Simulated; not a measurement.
Single-point calculation of Ti₂O₃

- system: Ti₂O₃ (Pnma, 20 atoms in the cell)
- method: DFT r2SCAN, scalar-relativistic, plane waves, PAW, no spin polarisation

The structure derives from a Materials Project entry. It belongs to a series of runs on one base structure; here: the database's cell and atoms. Figures and captions count atoms from 1; the log counts them from 0 in places.

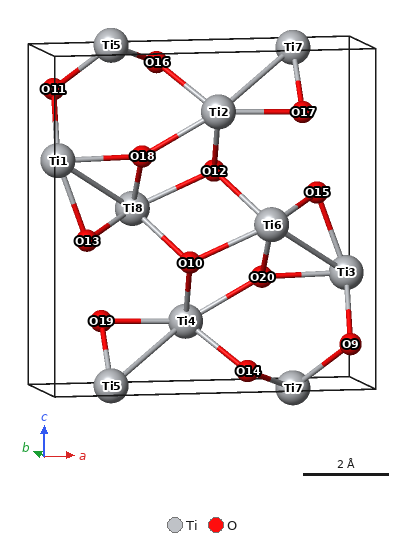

Fig. 1: The input geometry (ball-and-stick view of the cell of the calculation, seen slightly off an axis; atoms are numbered from 1 in the order of the input). An atom can appear more than once, as a periodic image.

**The input**
```yaml
crystal:
  lattice:
    - [7.82893291, 0.0, 0.0]
    - [0.0, 2.83804573, 0.0]
    - [0.0, 0.0, 8.14506917]
  atoms:
    - { symbol: Ti, position: [0.0306915, 0.25, 0.68406652] }
    - { symbol: Ti, position: [0.5306915, 0.25, 0.81593348] }
    - { symbol: Ti, position: [0.9693085, 0.75, 0.31593348] }
    - { symbol: Ti, position: [0.4693085, 0.75, 0.18406652] }
    - { symbol: Ti, position: [0.19644656, 0.25, 0.01908387] }
    - { symbol: Ti, position: [0.69644656, 0.25, 0.48091613] }
    - { symbol: Ti, position: [0.80355344, 0.75, 0.98091613] }
    - { symbol: Ti, position: [0.30355344, 0.75, 0.51908387] }
    - { symbol: O, position: [0.94218755, 0.25, 0.12451593] }
    - { symbol: O, position: [0.44218755, 0.25, 0.37548407] }
    - { symbol: O, position: [0.05781245, 0.75, 0.87548407] }
    - { symbol: O, position: [0.55781245, 0.75, 0.62451593] }
    - { symbol: O, position: [0.12118169, 0.25, 0.44716632] }
    - { symbol: O, position: [0.62118169, 0.25, 0.05283368] }
    - { symbol: O, position: [0.87881831, 0.75, 0.55283368] }
    - { symbol: O, position: [0.37881831, 0.75, 0.94716632] }
    - { symbol: O, position: [0.7930509, 0.25, 0.80952809] }
    - { symbol: O, position: [0.2930509, 0.25, 0.69047191] }
    - { symbol: O, position: [0.2069491, 0.75, 0.19047191] }
    - { symbol: O, position: [0.7069491, 0.75, 0.30952809] }
basis:
  ecutwfc: 500
kpoints:
  mp_grid: { grid: [6, 12, 6] }
hamiltonian:
  xc: r2scan
scf:
  occupations: { method: gaussian, width: 0.02 }
output:
  forces: true
  stress: true
  eigenvalues: true
  populations: true
```

Launch command:
```bash
dft run input.yaml --threads 4 --pin off --max-ram 10240MiB --backend cpu --events-out ev --progress --plain --runs-dir out
```

**What the program printed**
```
Engine: dft, x86_64-unknown-linux-gnu
Pseudopotentials: kind: paw
Pseudopotential: Ti, paw, valence charge 12, recommended cutoff 500 eV (meta_gga), Ti.paw
Pseudopotential: O, paw, valence charge 6, recommended cutoff 500 eV (meta_gga), O.paw
Functional definition: r2SCAN
  parameter k0 = 0.174
  parameter k1 = 0.065
  parameter a1 = 4.9479
  exchange = r2scan_x(k0 = k0, k1 = k1, a1 = a1)
  correlation = r2scan_c
Crystal: 20 atoms, lattice volume = 180.974 Å³
Basis set: ecut = 500 eV, 4583 PW (Γ), exchange–correlation on 240×96×240 points (64 copies of the dense FFT grid, shifted against one another)
Bands: 104, of which v1, the nominal top of the filled ones, is band 84 counted from 1 (83 counted from 0)
Symmetry: 8 space group operations
Space group: Pnma (ITA 62), of the structure as read, at distance tolerance 5.7e-5 Å
k-points: 112 of 432
Non-local potential: Ti, projectors of the file, l = 0: 3, l = 1: 2, l = 2: 3, l = 3: 1
Non-local potential: O, projectors of the file, l = 0: 2, l = 1: 2, l = 2: 1
PAW form: soft (Blöchl's): semilocal exchange-correlation on the pseudo side does not see the compensation charge
PAW frozen core: Ti, regenerated for the run's functional (the file was generated under x = pbe(κ = 0.804, μ = 0.2195149727645171), c = pbe(β = 0.06672455060314922))
PAW frozen core: O, regenerated for the run's functional (the file was generated under x = pbe(κ = 0.804, μ = 0.2195149727645171), c = pbe(β = 0.06672455060314922))
PAW one-centre angular grid: Ti, 590 points (default); XC on 160 Gauss nodes
PAW one-centre angular grid: O, 302 points (default); XC on 160 Gauss nodes
Initial density: superposition of atomic densities (neutral atoms: chi_scale 0, normalization atom), corrected by the library's trained network
Initial wavefunctions: pseudopotential atomic-orbital guess
Functional: x = r2scan, c = r2scan; τ floored in thin density (d = 2e-4 eV/Å³)
SCF iter   1: F=—  HF=-26889.580976 eV  |F-HF|=—  |Δ(HF+E_count)|=         —  Δρ=3.08e-2  dr2=1.88e0  dr2_τ=1.23e0  ethr=1.77e-3  ⟨swp⟩=5.1  Hψ=43695  notcnv=0  defer=325
preconditioner: auto → Resta (q_TF=auto, 2.695 Å⁻¹)  ε∞=7.3  [insulator: Δε(μ)=0.391 eV  Ē_g=11.259 eV  σ=0.020 eV  W_gap=1.00  n_scr=54 (ndim 8)  ℏωp=28.1 eV  f_vac=0.000  D(μ)=0.00/eV (n_scr^D=0)  ε∞_Penn≈7.3]
SCF iter   2: F=—  HF=-26890.162422 eV  |F-HF|=—  |Δ(HF+E_count)|=   5.81e-1  Δρ=1.63e-2  dr2=3.94e-1  dr2_τ=7.53e-2  ethr=1.12e-3  ⟨swp⟩=3.7  Hψ=23515  notcnv=0  defer=1760
SCF iter   3: F=—  HF=-26890.151078 eV  |F-HF|=—  |Δ(HF+E_count)|=   1.13e-2  Δρ=8.74e-3  dr2=1.62e-1  dr2_τ=1.06e-2  ethr=2.35e-4  ⟨swp⟩=3.2  Hψ=15051  notcnv=0  defer=1760
SCF iter   4: F=—  HF=-26890.144262 eV  |F-HF|=—  |Δ(HF+E_count)|=   6.82e-3  Δρ=4.18e-3  dr2=2.34e-2  dr2_τ=1.66e-3  ethr=9.64e-5  ⟨swp⟩=2.7  Hψ=11765  notcnv=0  defer=1760
SCF iter   5: F=—  HF=-26890.145942 eV  |F-HF|=—  |Δ(HF+E_count)|=   1.68e-3  Δρ=1.48e-3  dr2=2.55e-3  dr2_τ=2.55e-4  ethr=1.39e-5  ⟨swp⟩=2.0  Hψ=14741  notcnv=0  defer=1762
SCF iter   6: F=—  HF=-26890.146645 eV  |F-HF|=—  |Δ(HF+E_count)|=   7.03e-4  Δρ=3.78e-4  dr2=2.51e-4  dr2_τ=1.64e-5  ethr=1.52e-6  ⟨swp⟩=2.3  Hψ=16135  notcnv=0  defer=1762
SCF iter   7: F=—  HF=-26890.146700 eV  |F-HF|=—  |Δ(HF+E_count)|=   5.55e-5  Δρ=1.22e-4  dr2=2.61e-5  dr2_τ=3.10e-6  ethr=1.49e-7  ⟨swp⟩=2.0  Hψ=15124  notcnv=0  defer=1762
SCF iter   8: F=—  HF=-26890.146643 eV  |F-HF|=—  |Δ(HF+E_count)|=   5.77e-5  Δρ=3.13e-5  dr2=1.40e-6  dr2_τ=1.50e-7  ethr=1.55e-8  ⟨swp⟩=2.0  Hψ=16596  notcnv=0  defer=1762
SCF iter   9: F=—  HF=-26890.146643 eV  |F-HF|=—  |Δ(HF+E_count)|=   4.96e-7  Δρ=9.97e-6  dr2=2.08e-7  dr2_τ=1.22e-8  ethr=8.31e-10  ⟨swp⟩=2.3  Hψ=16639  notcnv=0  defer=1762
SCF iter  10: F=-26890.146643 eV  HF=-26890.146643 eV  |F-HF|=1.60e-10  |Δ(HF+E_count)|=   2.32e-8  Δρ=1.86e-6  dr2=6.03e-9  dr2_τ=4.30e-10  ethr=5.95e-11  ⟨swp⟩=11.2  Hψ=52861  notcnv=0
SCF 1 converged in 10 iterations: F = -26890.146643 eV  dr2 = 6.03e-9
  greatest PAW one-centre occupation: 1.002 electrons in one spin orbital (limit 2), on the Ti atom at site 2 (counted from 0), in its partial waves of l = 1
```

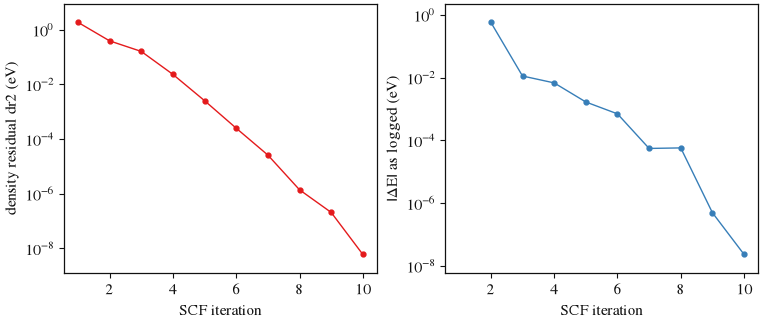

Fig. 2: Convergence of the self-consistent field: density residual dr2 and size of the energy change against the SCF iteration. The residual falls at every step.

```
SCF converged after 10 iterations
Free energy (F): -26890.146643 eV
Harris-Foulkes:  -26890.146643 eV  (|F-HF|=1.60e-10)
Internal energy: -26890.146643 eV  (E = F + TS)
E sigma→0 (E₀):  -26890.146643 eV
Fermi energy:    15.565589 eV
--- Per-component energies (eV) ---
  E_band       = -1023.311323
  E_kinetic    = 4325.363495
  E_local      = -8401.791189  (includes V_loc(G=0)·N_el)
  E_nonlocal   = 610.228426
  E_hartree    = 3257.302283
  E_xc         = -1643.101358
  E_vxc        = -2353.782110  (∫ρ·V_xc dr)
  E_paw        = -10366.409133  (= ΣΔE_a)
  E_vpaw       = -1870.679119  (= ΣTr[D̂ρ^β])
  E_aug_tail   = 0.012955  (compensation charges beyond the density's cutoff)
  E_vtau       = 152.730455  (kinetic-family band-sum trace: ∫τ·v_τ [+ j·A + Jᵃ·Aᵃ] dr)
  E_ewald      = -14669.341174
  E_core_change = -2.410948  (= ΣΔE_core)
  E_smearing   = -0.000000  (= −TS)
  E_closure    = -0.000000  (closes the sum)
  Σ components = -26890.146643   (vs F -26890.146643, Δ=0.00e0)
--- Forces (eV/Å), atoms counted from 1 ---
  atom   1  Ti     0.02665032    -0.00000000    -0.05613829
  atom   2  Ti     0.02665032     0.00000000     0.05613829
  atom   3  Ti    -0.02665032     0.00000000     0.05613829
  atom   4  Ti    -0.02665032    -0.00000000    -0.05613829
  atom   5  Ti     0.01081493    -0.00000000     0.08077179
  atom   6  Ti     0.01081493     0.00000000    -0.08077179
  atom   7  Ti    -0.01081493     0.00000000    -0.08077179
  atom   8  Ti    -0.01081493    -0.00000000     0.08077179
  atom   9  O     -0.02501410    -0.00000000     0.00393426
  atom  10  O     -0.02501410     0.00000000    -0.00393426
  atom  11  O      0.02501410     0.00000000    -0.00393426
  atom  12  O      0.02501410    -0.00000000     0.00393426
  atom  13  O      0.00923583    -0.00000000     0.04421925
  atom  14  O      0.00923583     0.00000000    -0.04421925
  atom  15  O     -0.00923583     0.00000000    -0.04421925
  atom  16  O     -0.00923583    -0.00000000     0.04421925
  atom  17  O     -0.02074449    -0.00000000     0.10651302
  atom  18  O     -0.02074449    -0.00000000    -0.10651302
  atom  19  O      0.02074449     0.00000000    -0.10651302
  atom  20  O      0.02074449     0.00000000     0.10651302
  max |Σ_I F_I| component: 2.78e-17 eV/Å
--- Stress (GPa, compression-positive) ---
       -1.599612      -0.000000      -0.000000
       -0.000000      -1.791576      -0.000000
       -0.000000      -0.000000      -1.698977
  P = ⅓ Tr σ = -1.6967 GPa (-16.967 kbar)
--- Band table (eV; the first three rows and the last of 112) ---
  k-point 0: bands = ["-45.2413", "-45.2377", "-45.2312", "-45.2305", "-44.7999", "-44.7973", "-44.7910", "-44.7897", "-20.5942", "-20.5844", "-20.5607", "-20.5562", "-20.4586", "-20.4373", "-20.4219", "-20.4014", "-20.3486", "-20.3445", "-20.3357", "-20.3347", "-20.1963", "-20.0999", "-20.0610", "-20.0600", "-20.0365", "-20.0175", "-19.9895", "-19.9765", "-19.6296", "-19.6269", "-19.6174", "-19.6160", "-7.1704", "-6.2103", "-6.0025", "-5.9689", "-5.8078", "-5.5616", "-5.4121", "-5.3016", "-5.1722", "-5.0363", "-4.9876", "-4.8877", "6.8658", "6.8708", "7.0296", "7.2682", "7.6800", "8.1546", "8.2255", "8.3298", "8.3759", "8.6521", "9.2656", "9.3060", "9.3881", "9.4048", "9.5855", "9.6033", "9.7400", "9.8209", "9.8563", "10.0336", "10.0922", "10.3012", "10.3653", "10.4252", "10.4489", "10.5649", "10.7252", "10.7271", "10.8838", "11.3376", "11.3532", "11.4975", "11.6010", "11.7409", "11.9429", "12.0623", "13.6111", "14.5885", "14.7119", "14.9355", "15.8729", "16.2364", "16.2817", "16.4264", "16.5073", "16.8867", "16.9174", "16.9285", "17.0254", "17.0391", "17.1375", "17.1657", "17.1892", "17.3242", "17.3523", "17.3568", "17.3822", "17.4209", "17.6340", "17.8335"]
  k-point 1: bands = ["-45.2411", "-45.2380", "-45.2312", "-45.2305", "-44.7998", "-44.7975", "-44.7909", "-44.7897", "-20.5913", "-20.5862", "-20.5623", "-20.5530", "-20.4645", "-20.4420", "-20.4171", "-20.4028", "-20.3484", "-20.3448", "-20.3357", "-20.3348", "-20.1839", "-20.1058", "-20.0641", "-20.0576", "-20.0312", "-20.0185", "-19.9942", "-19.9775", "-19.6296", "-19.6272", "-19.6172", "-19.6160", "-7.1307", "-6.3593", "-5.9795", "-5.9524", "-5.6762", "-5.5950", "-5.4981", "-5.2439", "-5.1369", "-5.0390", "-5.0071", "-4.8996", "6.6973", "6.9457", "7.1237", "7.3410", "7.6238", "7.9423", "8.2275", "8.4772", "8.5186", "8.7527", "9.0655", "9.1368", "9.2884", "9.4055", "9.6053", "9.6652", "9.8171", "9.9840", "9.9896", "10.0166", "10.0329", "10.1911", "10.3155", "10.3917", "10.5374", "10.6349", "10.7132", "10.8310", "10.8417", "11.1517", "11.4024", "11.5155", "11.7074", "11.7319", "11.8363", "12.0365", "13.6739", "14.6183", "14.6221", "14.9399", "15.9002", "16.1789", "16.3608", "16.4442", "16.5245", "16.8657", "16.8857", "16.9340", "17.0253", "17.0361", "17.1072", "17.1286", "17.1634", "17.2521", "17.4081", "17.4161", "17.4302", "17.4697", "17.6269", "17.7348"]
  k-point 2: bands = ["-45.2404", "-45.2386", "-45.2310", "-45.2307", "-44.7995", "-44.7982", "-44.7905", "-44.7898", "-20.5873", "-20.5855", "-20.5640", "-20.5514", "-20.4696", "-20.4527", "-20.4110", "-20.4057", "-20.3476", "-20.3456", "-20.3355", "-20.3350", "-20.1544", "-20.1134", "-20.0722", "-20.0657", "-20.0183", "-20.0143", "-20.0039", "-19.9827", "-19.6292", "-19.6279", "-19.6168", "-19.6160", "-7.0150", "-6.6044", "-5.9174", "-5.9076", "-5.6880", "-5.6279", "-5.4514", "-5.2051", "-5.0679", "-5.0521", "-5.0439", "-4.9340", "6.6460", "6.8174", "7.2752", "7.3345", "7.7210", "7.9251", "8.2538", "8.4563", "8.6108", "8.6517", "8.9626", "8.9941", "9.3488", "9.4349", "9.6619", "9.7007", "9.7982", "9.8146", "9.9011", "10.0156", "10.2794", "10.3232", "10.3564", "10.3961", "10.6106", "10.6480", "10.7078", "10.8376", "10.8621", "11.0756", "11.4654", "11.4753", "11.5125", "11.6967", "11.8754", "11.9852", "13.8574", "14.3982", "14.7083", "14.9039", "15.9676", "16.1146", "16.4657", "16.4860", "16.5793", "16.7779", "16.8954", "16.9204", "17.0160", "17.0279", "17.0359", "17.0900", "17.1202", "17.1831", "17.4570", "17.4651", "17.4998", "17.6126", "17.6353", "17.6385"]
  k-point 111: bands = ["-45.1722", "-45.1722", "-45.1722", "-45.1722", "-44.7395", "-44.7395", "-44.7395", "-44.7395", "-20.9503", "-20.9503", "-20.9503", "-20.9503", "-20.4285", "-20.4285", "-20.4285", "-20.4285", "-20.2775", "-20.2775", "-20.2775", "-20.2775", "-20.0966", "-20.0966", "-20.0966", "-20.0966", "-20.0558", "-20.0558", "-20.0558", "-20.0558", "-19.9694", "-19.9694", "-19.9694", "-19.9694", "-5.5718", "-5.5718", "-5.5718", "-5.5718", "-5.3976", "-5.3976", "-5.3976", "-5.3976", "-5.1138", "-5.1138", "-5.1138", "-5.1138", "7.2015", "7.2015", "7.2015", "7.2015", "7.5578", "7.5578", "7.5578", "7.5578", "7.8122", "7.8122", "7.8122", "7.8122", "8.6306", "8.6306", "8.6306", "8.6306", "9.3367", "9.3367", "9.3367", "9.3367", "10.0823", "10.0823", "10.0823", "10.0823", "10.3594", "10.3594", "10.3594", "10.3594", "10.7904", "10.7904", "10.7904", "10.7904", "11.2752", "11.2752", "11.2752", "11.2752", "14.8974", "14.8974", "14.8974", "14.8974", "16.9528", "16.9528", "16.9528", "16.9528", "17.4705", "17.4705", "17.4705", "17.4705", "17.5841", "17.5841", "17.5841", "17.5841", "17.8495", "17.8495", "17.8495", "17.8495", "18.2272", "18.2272", "18.2272", "18.2272"]
--- Löwdin populations: 20 sites ---
  site symbol       q [e]
     0     Ti     10.9188
     1     Ti     10.9188
     2     Ti     10.9188
     3     Ti     10.9188
     4     Ti     10.8174
     5     Ti     10.8174
     6     Ti     10.8174
     7     Ti     10.8174
     8      O      6.7411
     9      O      6.7411
    10      O      6.7411
    11      O      6.7411
    12      O      6.6939
    13      O      6.6939
    14      O      6.6939
    15      O      6.6939
    16      O      6.6696
    17      O      6.6696
    18      O      6.6696
    19      O      6.6696
  spilling = 0.003790 (of n_electrons = 168.000000)
```

**File populations.tsv**
```
# site	symbol	l	j	q
# orbitals = lowdin
# n_electrons = 168.000000
# spilling = 0.003790
0	Ti	0_3S	-	1.916681
0	Ti	0_4S	-	0.454137
0	Ti	1_3P	-	5.988991
0	Ti	2_3D	-	2.559024
1	Ti	0_3S	-	1.916681
1	Ti	0_4S	-	0.454137
1	Ti	1_3P	-	5.988991
1	Ti	2_3D	-	2.559024
2	Ti	0_3S	-	1.916681
2	Ti	0_4S	-	0.454137
2	Ti	1_3P	-	5.988991
2	Ti	2_3D	-	2.559024
3	Ti	0_3S	-	1.916681
3	Ti	0_4S	-	0.454137
3	Ti	1_3P	-	5.988991
3	Ti	2_3D	-	2.559024
4	Ti	0_3S	-	1.914636
4	Ti	0_4S	-	0.445305
4	Ti	1_3P	-	5.988836
4	Ti	2_3D	-	2.468632
5	Ti	0_3S	-	1.914636
5	Ti	0_4S	-	0.445305
5	Ti	1_3P	-	5.988836
5	Ti	2_3D	-	2.468632
6	Ti	0_3S	-	1.914636
6	Ti	0_4S	-	0.445305
6	Ti	1_3P	-	5.988836
6	Ti	2_3D	-	2.468632
7	Ti	0_3S	-	1.914636
7	Ti	0_4S	-	0.445305
7	Ti	1_3P	-	5.988836
7	Ti	2_3D	-	2.468632
8	O	0_2S	-	1.747434
8	O	1_2P	-	4.993716
9	O	0_2S	-	1.747434
9	O	1_2P	-	4.993716
10	O	0_2S	-	1.747434
10	O	1_2P	-	4.993716
11	O	0_2S	-	1.747434
11	O	1_2P	-	4.993716
12	O	0_2S	-	1.738216
12	O	1_2P	-	4.955636
13	O	0_2S	-	1.738216
13	O	1_2P	-	4.955636
14	O	0_2S	-	1.738216
14	O	1_2P	-	4.955636
15	O	0_2S	-	1.738216
15	O	1_2P	-	4.955636
16	O	0_2S	-	1.747852
16	O	1_2P	-	4.921722
17	O	0_2S	-	1.747852
17	O	1_2P	-	4.921722
18	O	0_2S	-	1.747852
18	O	1_2P	-	4.921722
19	O	0_2S	-	1.747852
19	O	1_2P	-	4.921722
```

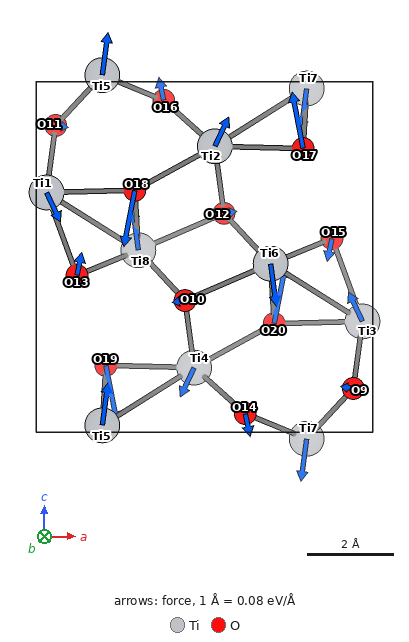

Fig. 3: Forces on the atoms as blue arrows (ball-and-stick view of the cell of the calculation, along the b axis; atoms are numbered from 1 in the order of the input). The largest act on O17, O18, O19, O20 (0.11 eV/Å); Ti5, Ti6, Ti7, Ti8 (0.08 eV/Å); Ti1, Ti2, Ti3, Ti4 (0.06 eV/Å); O13, O14, O15, O16 (0.05 eV/Å). The geometry is not a stationary point of this energy.

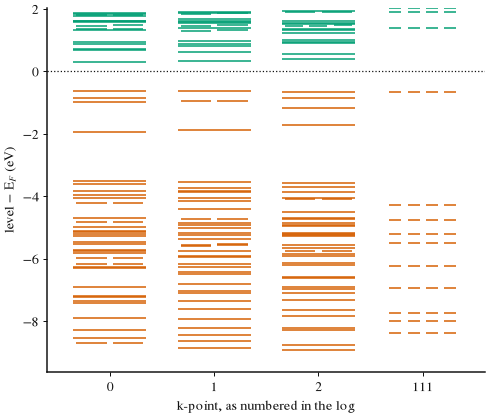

Fig. 4: Kohn–Sham levels near the Fermi level (dotted) at the few k-points that the log prints; levels within 0.02 eV of each other stand side by side. Among these points the highest filled and lowest empty levels are 0.93 eV apart; the gap on the full mesh, 0.33 eV, has an edge at a point that isn't printed.

**Key numbers**

| quantity | value |
| --- | --- |
| outcome | converged |
| space group (tolerance 0.01 Å) | Pnma (62) |
| electrons treated | 168 |
| free energy | −26890.1466 eV |
| Fermi energy | 15.566 eV |
| gap on the k-point mesh | 0.33 eV |
| pressure | −1.70 GPa |
| largest force (length of the vector) | 0.109 eV/Å |
| hardware | 4 threads of Intel Xeon @ 2.50GHz (Skylake/Cascade Lake), 189 GiB of memory available, shared host |
| wall time | 2.3 min (CPU time 9 min) |
| peak memory | 2.4 GiB |
